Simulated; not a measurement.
# Single-point calculation, with input and output: SrMgFeO3 (part 1 of 2)

- system: SrMgFeO3 (P1, 6 atoms in the cell)
- method: DFT PBE+U, scalar-relativistic, plane waves, PAW, Ueff = 5.3 eV on Fe d, spin-polarised

The structure derives from a Materials Project entry. Figures and captions count atoms from 1; the log counts them from 0 in places.

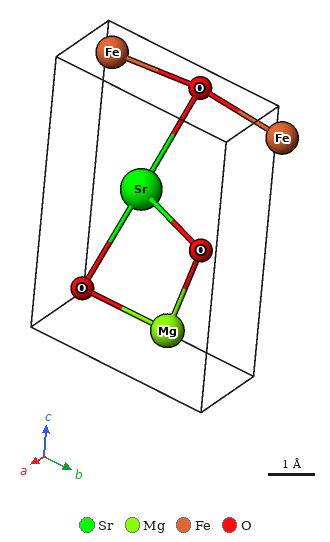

Fig. 1: The structure (ball-and-stick view of the cell of the calculation, seen slightly off an axis). An atom can appear more than once, as a periodic image.

## Results in brief

| quantity | value |
| --- | --- |
| outcome | converged |
| space group (tolerance 0.01 Å) | P1 (1) |
| electrons treated | 54 |
| free energy | −11654.4847 eV |
| Fermi energy | 10.584 eV |
| gap on the k-point mesh | 1.54 eV |
| net moment of the cell | 4.00 μB |
| integrated absolute moment | 4.01 μB |
| pressure | 0.47 GPa |
| largest force (length of the vector) | 0.123 eV/Å |
| hardware | 2 threads of Arm Neoverse N1, 98 GiB of memory available, shared host |
| wall time | 4.4 min (CPU time 8.6 min) |
| peak memory | 0.91 GiB |

## Input
```yaml
crystal:
  lattice:
    - [3.361578968, 0.0, 0.0]
    - [-0.0062782628, 4.2933991616, 0.0]
    - [-1.6120715164, -2.1376454181, 5.3496904999]
  atoms:
    - { symbol: Sr, position: [0.36573015, 0.3721346, 0.54212793] }
    - { symbol: Mg, position: [0.68701309, 0.6815561, 0.16019167] }
    - { symbol: Fe, position: [0.07284894, 0.05607977, 0.90966476], spin: 4.0 }
    - { symbol: O, position: [0.08255494, 0.57251162, 0.94242037] }
    - { symbol: O, position: [0.84251348, 0.87061032, 0.53763009] }
    - { symbol: O, position: [0.68267239, 0.18044058, 0.15796518] }
magnetization:
  spin_polarized: true
basis:
  ecutwfc: 420
  fft_grid_basis: typed
kpoints:
  mp_grid: { grid: [8, 6, 6] }
hamiltonian:
  xc: pbe
  hubbard: { sites: [{ species: Fe, l: d, u_eff: 5.3 }] }
  pseudopotentials: { kind: paw }
scf:
  occupations: { method: gaussian, width: 0.05 }
output:
  forces: true
  stress: true
  eigenvalues: true
  bader: true
  write_density: true
  volumetric_format: npy
  populations: true
  elf: true
```

Run as:
```bash
dft run input.yaml --threads 2 --pin off --max-ram 4096MiB --backend cpu --events-out ev --progress --plain --runs-dir out
```

## Output
```
Sr: projections on atomic orbitals take those of the free atom [Ar 3d10] 4s2 4p6 5s2, of charge +0.00 (hamiltonian.pseudopotentials.projection_atoms); the dataset's partial waves leave at most 2.8e-6 of an orbital's norm unspanned inside its sphere
Mg: projections on atomic orbitals take those of the free atom [He] 2s2 2p6 3s2, of charge +0.00 (hamiltonian.pseudopotentials.projection_atoms); the dataset's partial waves leave at most 2.0e-8 of an orbital's norm unspanned inside its sphere
Fe: projections on atomic orbitals take those of the free atom [Ne] 3s2 3p6 3d6 4s2, of charge +0.00 (hamiltonian.pseudopotentials.projection_atoms); the dataset's partial waves leave at most 1.1e-6 of an orbital's norm unspanned inside its sphere
O: projections on atomic orbitals take those of the free atom [He] 2s2 2p4, of charge +0.00 (hamiltonian.pseudopotentials.projection_atoms); the dataset's partial waves leave at most 1.9e-8 of an orbital's norm unspanned inside its sphere
Engine: dft, aarch64-unknown-linux-gnu
Pseudopotentials: kind: paw
Pseudopotential: Sr, paw, valence charge 10, recommended cutoff 420 eV (normal), Sr.paw
Pseudopotential: Mg, paw, valence charge 10, recommended cutoff 420 eV (normal), Mg.paw
Pseudopotential: Fe, paw, valence charge 16, recommended cutoff 420 eV (normal), Fe.paw
Pseudopotential: O, paw, valence charge 6, recommended cutoff 420 eV (normal), O.paw
Functional definition: PBE
  parameter kappa = 0.804
  parameter beta = 0.06672455060314922
  exchange = pbe_x(kappa = kappa, mu = beta*pi^2/3)
  correlation = pbe_c(beta = beta)
Crystal: 6 atoms, lattice volume = 77.210 Å³
Basis set: ecut = 420 eV, 1501 PW (Γ), exchange–correlation on 48×60×80 points (8 copies of the dense FFT grid, shifted against one another)
Bands: 35, of which v1, the nominal top of the filled ones, is band 27 counted from 1 (26 counted from 0)
Symmetry: 1 space group operations
Space group: P1 (ITA 1), of the structure as read, at distance tolerance 4.3e-5 Å
Magnetic group: BNS 1.1 (UNI 1), of the structure as read, at distance tolerance 4.3e-5 Å
k-points: 148 of 288 (time reversal used)
Non-local potential: Sr, projectors of the file, l = 0: 3, l = 1: 2, l = 2: 2
Non-local potential: Mg, projectors of the file, l = 0: 3, l = 1: 2, l = 2: 1
Non-local potential: Fe, projectors of the file, l = 0: 3, l = 1: 2, l = 2: 3, l = 3: 1
Non-local potential: O, projectors of the file, l = 0: 2, l = 1: 2, l = 2: 1
PAW form: soft (Blöchl's): semilocal exchange-correlation on the pseudo side does not see the compensation charge
PAW one-centre angular grid: Sr, 110 points (default); XC on 64 Gauss nodes
PAW one-centre angular grid: Mg, 110 points (default); XC on 64 Gauss nodes
PAW one-centre angular grid: Fe, 590 points (default); XC on 64 Gauss nodes
PAW one-centre angular grid: O, 110 points (default); XC on 64 Gauss nodes
Initial density: superposition of atomic densities (chi_scale 0.1, normalization cell, long waves kept (reshape's long-wave potential 0.03 eV rms))
Starting moments: Σ|m| = 4 μB on 1 of 6 sites
Initial wavefunctions: pseudopotential atomic-orbital guess
Functional: x = pbe(κ = 0.804, μ = 0.2195149727645171), c = pbe(β = 0.06672455060314922)
SCF iter   1: F=—  HF=-11653.721150 eV  |F-HF|=—  |Δ(HF+E_count)|=         —  Δρ=5.31e-2 (↑4.05e-2 ↓5.31e-2)  dr2=5.40e0  dr2_m=9.90e-2  M=4.000 μB ∫|m|=4.046 μB  β_m=0.30  ethr=3.10e-3  ⟨swp⟩=7.9  Hψ=50207  notcnv=0  defer=2
preconditioner: auto → Kerker (q_TF=auto, 2.570 Å⁻¹)  [metal: Δε(μ)=0.005 eV  Ē_g=12.570 eV  σ=0.050 eV  W_gap=0.06  n_scr=22 (ndim 8)  ℏωp=25.4 eV  f_vac=0.000  D(μ)=4.15/eV (n_scr^D=34)]
spin=Collinear: Kerker preconditioning applied to the charge; magnetization (m = ρ↑ − ρ↓) channel mixes plain (no charge-response kernel on spin).
SCF iter   2: F=—  HF=-11653.158265 eV  |F-HF|=—  |Δ(HF+E_count)|=   5.63e-1  Δρ=2.63e-2 (↑2.11e-2 ↓2.63e-2)  dr2=1.62e0  dr2_m=1.01e-1  M=4.012 μB ∫|m|=4.199 μB  β_m=1.00  ethr=3.10e-3  ⟨swp⟩=2.8  Hψ=22123  notcnv=0  defer=685
SCF iter   3: F=—  HF=-11653.245654 eV  |F-HF|=—  |Δ(HF+E_count)|=   8.74e-2  Δρ=2.36e-2 (↑1.44e-2 ↓2.36e-2)  dr2=9.79e-1  dr2_m=4.64e-2  M=4.007 μB ∫|m|=4.174 μB  β_m=0.30  ethr=3.01e-3  ⟨swp⟩=2.0  Hψ=14163  notcnv=0  defer=734
SCF iter   4: F=—  HF=-11653.485834 eV  |F-HF|=—  |Δ(HF+E_count)|=   2.40e-1  Δρ=2.09e-2 (↑9.70e-3 ↓2.09e-2)  dr2=2.32e-1  dr2_m=1.26e-1  M=4.007 μB ∫|m|=4.075 μB  β_m=0.30  ethr=1.81e-3  ⟨swp⟩=2.8  Hψ=16369  notcnv=0  defer=734
SCF iter   5: F=—  HF=-11653.913265 eV  |F-HF|=—  |Δ(HF+E_count)|=   4.27e-1  Δρ=1.32e-2 (↑1.11e-2 ↓1.32e-2)  dr2=6.03e-2  dr2_m=9.11e-2  M=4.000 μB ∫|m|=4.045 μB  β_m=0.30  ethr=4.29e-4  ⟨swp⟩=3.1  Hψ=19042  notcnv=0  defer=668
SCF iter   6: F=—  HF=-11654.188412 eV  |F-HF|=—  |Δ(HF+E_count)|=   2.75e-1  Δρ=1.04e-2 (↑1.04e-2 ↓7.98e-3)  dr2=1.71e-2  dr2_m=5.51e-2  M=4.000 μB ∫|m|=4.034 μB  β_m=0.30  ethr=1.12e-4  ⟨swp⟩=2.6  Hψ=18484  notcnv=0  defer=651
SCF iter   7: F=—  HF=-11654.328444 eV  |F-HF|=—  |Δ(HF+E_count)|=   1.40e-1  Δρ=7.33e-3 (↑7.33e-3 ↓6.18e-3)  dr2=3.13e-3  dr2_m=3.11e-2  M=4.000 μB ∫|m|=4.028 μB  β_m=0.30  ethr=3.17e-5  ⟨swp⟩=2.0  Hψ=19614  notcnv=0  defer=650
SCF iter   8: F=—  HF=-11654.401859 eV  |F-HF|=—  |Δ(HF+E_count)|=   7.34e-2  Δρ=5.31e-3 (↑5.31e-3 ↓4.76e-3)  dr2=1.69e-3  dr2_m=1.74e-2  M=4.000 μB ∫|m|=4.024 μB  β_m=0.30  ethr=5.79e-6  ⟨swp⟩=2.0  Hψ=16612  notcnv=0  defer=647
Mixer restart at iter 8: flushing history
spin-set hold released at iteration 8 (site moments contracting): the magnetisation degrees of freedom join the quasi-Newton model from the next iteration; the mixer history was flushed
SCF iter   9: F=—  HF=-11654.440275 eV  |F-HF|=—  |Δ(HF+E_count)|=   3.84e-2  Δρ=3.87e-3 (↑3.87e-3 ↓3.64e-3)  dr2=1.28e-3  dr2_m=9.65e-3  M=4.000 μB ∫|m|=4.022 μB  β_m=0.65  ethr=3.14e-6  ⟨swp⟩=2.1  Hψ=17494  notcnv=0  defer=647
SCF iter  10: F=—  HF=-11654.482065 eV  |F-HF|=—  |Δ(HF+E_count)|=   4.18e-2  Δρ=5.94e-4 (↑4.25e-4 ↓5.94e-4)  dr2=5.53e-4  dr2_m=1.00e-4  M=4.000 μB ∫|m|=4.016 μB  β_m=0.82  ethr=2.36e-6  ⟨swp⟩=2.5  Hψ=19688  notcnv=0  defer=647
SCF iter  11: F=—  HF=-11654.482379 eV  |F-HF|=—  |Δ(HF+E_count)|=   3.13e-4  Δρ=4.73e-4 (↑1.92e-4 ↓4.73e-4)  dr2=3.17e-4  dr2_m=3.40e-5  M=4.000 μB ∫|m|=4.015 μB  β_m=0.91  ethr=1.02e-6  ⟨swp⟩=2.2  Hψ=15982  notcnv=0  defer=638
SCF iter  12: F=—  HF=-11654.482720 eV  |F-HF|=—  |Δ(HF+E_count)|=   3.41e-4  Δρ=4.50e-4 (↑2.55e-4 ↓4.50e-4)  dr2=1.86e-4  dr2_m=2.49e-5  M=4.000 μB ∫|m|=4.015 μB  β_m=0.96  ethr=5.88e-7  ⟨swp⟩=2.0  Hψ=17433  notcnv=0  defer=638
SCF iter  13: F=—  HF=-11654.483104 eV  |F-HF|=—  |Δ(HF+E_count)|=   3.85e-4  Δρ=3.38e-4 (↑1.44e-4 ↓3.38e-4)  dr2=4.11e-5  dr2_m=2.18e-5  M=4.000 μB ∫|m|=4.014 μB  β_m=0.98  ethr=3.44e-7  ⟨swp⟩=2.0  Hψ=17824  notcnv=0  defer=638
SCF iter  14: F=—  HF=-11654.483388 eV  |F-HF|=—  |Δ(HF+E_count)|=   2.83e-4  Δρ=2.98e-4 (↑9.50e-5 ↓2.98e-4)  dr2=3.59e-5  dr2_m=1.52e-5  M=4.000 μB ∫|m|=4.015 μB  β_m=0.99  ethr=7.62e-8  ⟨swp⟩=2.1  Hψ=17811  notcnv=0  defer=638
SCF iter  15: F=—  HF=-11654.483678 eV  |F-HF|=—  |Δ(HF+E_count)|=   2.90e-4  Δρ=2.69e-4 (↑1.02e-4 ↓2.69e-4)  dr2=3.42e-5  dr2_m=1.18e-5  M=4.000 μB ∫|m|=4.015 μB  β_m=0.36  ethr=6.64e-8  ⟨swp⟩=2.3  Hψ=17798  notcnv=0  defer=638
SCF iter  16: F=—  HF=-11654.483910 eV  |F-HF|=—  |Δ(HF+E_count)|=   2.32e-4  Δρ=2.33e-4 (↑4.91e-5 ↓2.33e-4)  dr2=1.80e-5  dr2_m=9.49e-6  M=4.000 μB ∫|m|=4.015 μB  β_m=0.44  ethr=6.33e-8  ⟨swp⟩=2.1  Hψ=17756  notcnv=0  defer=638
SCF iter  17: F=—  HF=-11654.484255 eV  |F-HF|=—  |Δ(HF+E_count)|=   3.45e-4  Δρ=1.82e-4 (↑3.85e-5 ↓1.82e-4)  dr2=1.21e-5  dr2_m=5.63e-6  M=4.000 μB ∫|m|=4.015 μB  β_m=0.55  ethr=3.34e-8  ⟨swp⟩=2.7  Hψ=18420  notcnv=0  defer=638
SCF iter  18: F=—  HF=-11654.484607 eV  |F-HF|=—  |Δ(HF+E_count)|=   3.52e-4  Δρ=1.09e-4 (↑2.19e-5 ↓1.09e-4)  dr2=4.76e-6  dr2_m=1.94e-6  M=4.000 μB ∫|m|=4.015 μB  β_m=1.00  ethr=2.25e-8  ⟨swp⟩=3.3  Hψ=22860  notcnv=0  defer=638
SCF iter  19: F=—  HF=-11654.484718 eV  |F-HF|=—  |Δ(HF+E_count)|=   1.11e-4  Δρ=8.40e-5 (↑2.89e-5 ↓8.40e-5)  dr2=4.17e-6  dr2_m=1.05e-6  M=4.000 μB ∫|m|=4.015 μB  β_m=1.00  ethr=8.81e-9  ⟨swp⟩=3.4  Hψ=25262  notcnv=0  defer=638
SCF iter  20: F=—  HF=-11654.484724 eV  |F-HF|=—  |Δ(HF+E_count)|=   5.78e-6  Δρ=7.26e-5 (↑2.64e-5 ↓7.26e-5)  dr2=2.21e-6  dr2_m=8.37e-7  M=4.000 μB ∫|m|=4.015 μB  β_m=0.82  ethr=7.71e-9  ⟨swp⟩=2.0  Hψ=17764  notcnv=0  defer=638
SCF iter  21: F=—  HF=-11654.484730 eV  |F-HF|=—  |Δ(HF+E_count)|=   6.11e-6  Δρ=3.01e-5 (↑9.15e-6 ↓3.01e-5)  dr2=4.44e-7  dr2_m=1.41e-7  M=4.000 μB ∫|m|=4.015 μB  β_m=0.91  ethr=4.10e-9  ⟨swp⟩=2.4  Hψ=17883  notcnv=0  defer=638
SCF iter  22: F=—  HF=-11654.484731 eV  |F-HF|=—  |Δ(HF+E_count)|=   1.19e-6  Δρ=3.07e-5 (↑1.05e-5 ↓3.07e-5)  dr2=3.86e-7  dr2_m=1.53e-7  M=4.000 μB ∫|m|=4.015 μB  β_m=0.96  ethr=8.23e-10  ⟨swp⟩=2.1  Hψ=17752  notcnv=0  defer=638
SCF iter  23: F=—  HF=-11654.484734 eV  |F-HF|=—  |Δ(HF+E_count)|=   3.07e-6  Δρ=2.20e-5 (↑7.52e-6 ↓2.20e-5)  dr2=3.15e-7  dr2_m=7.27e-8  M=4.000 μB ∫|m|=4.015 μB  β_m=0.98  ethr=7.16e-10  ⟨swp⟩=2.5  Hψ=18144  notcnv=0  defer=638
SCF iter  24: F=—  HF=-11654.484736 eV  |F-HF|=—  |Δ(HF+E_count)|=   1.55e-6  Δρ=1.45e-5 (↑4.81e-6 ↓1.45e-5)  dr2=1.42e-7  dr2_m=3.31e-8  M=4.000 μB ∫|m|=4.015 μB  β_m=0.99  ethr=5.83e-10  ⟨swp⟩=2.5  Hψ=18017  notcnv=0  defer=638
SCF iter  25: F=—  HF=-11654.484737 eV  |F-HF|=—  |Δ(HF+E_count)|=   9.41e-7  Δρ=9.64e-6 (↑6.94e-6 ↓9.64e-6)  dr2=1.35e-7  dr2_m=8.01e-9  M=4.000 μB ∫|m|=4.015 μB  β_m=0.97  ethr=1.85e-10  ⟨swp⟩=13.1  Hψ=53520  notcnv=0
iter 26 met the thresholds in force, and the SCF goes on: an eigenvalue changes by 0.10 meV, over its tolerance of 0.07 meV (output.eigenvalues, Limitations)
SCF iter  26: F=-11654.484737 eV  HF=-11654.484737 eV  |F-HF|=7.24e-10  |Δ(HF+E_count)|=   2.07e-7  Δρ=5.89e-6 (↑3.38e-6 ↓5.89e-6)  dr2=3.40e-8  dr2_m=4.15e-9  M=4.000 μB ∫|m|=4.015 μB  β_m=0.98  ethr=1.85e-10  ⟨swp⟩=3.1  Hψ=38863  notcnv=0
SCF iter  27: F=-11654.484737 eV  HF=-11654.484737 eV  |F-HF|=2.37e-8  |Δ(HF+E_count)|=   8.74e-8  Δρ=4.41e-6 (↑3.71e-6 ↓4.41e-6)  dr2=2.92e-8  dr2_m=1.39e-9  M=4.000 μB ∫|m|=4.015 μB  ethr=6.29e-11  ⟨swp⟩=2.5  Hψ=35372  notcnv=0
SCF 1 converged in 27 iterations: F = -11654.484737 eV  dr2 = 2.92e-8
  greatest PAW one-centre occupation: 1.005 electrons in one spin orbital (limit 2), on the Fe atom at site 2 (counted from 0), in its partial waves of l = 1
```
